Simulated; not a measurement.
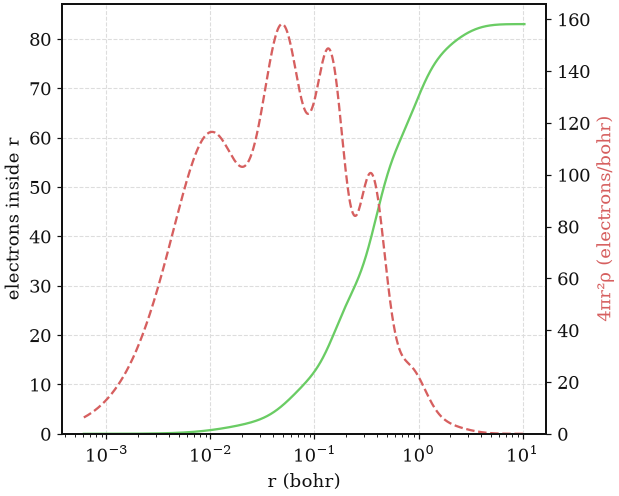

Atomic bismuth (Bi) in the configuration [Xe] 4f14 5d10 6s2 6p3. Computed with the in-house radial solver: scalar-relativistic Kohn-Sham, exchange-only r2SCAN, spin-unpolarised, spherical densities, finite nucleus.

The plot shows the number of electrons inside radius r (solid) and the radial density 4πr²ρ (dashed).

Q: Read the plot.

Answer: The count levels off at 83 electrons. Half of them lie within 0.367 bohr, 90 % within 1.40 bohr and 99 % within 3.76 bohr. The radial density has minima at 0.0203, 0.0871 and 0.247 bohr, where the count stands at 1.9, 11.0 and 30.1; these part the shells that the density resolves.

The run behind this took 0.13 s of wall time on one thread (processor not recorded).
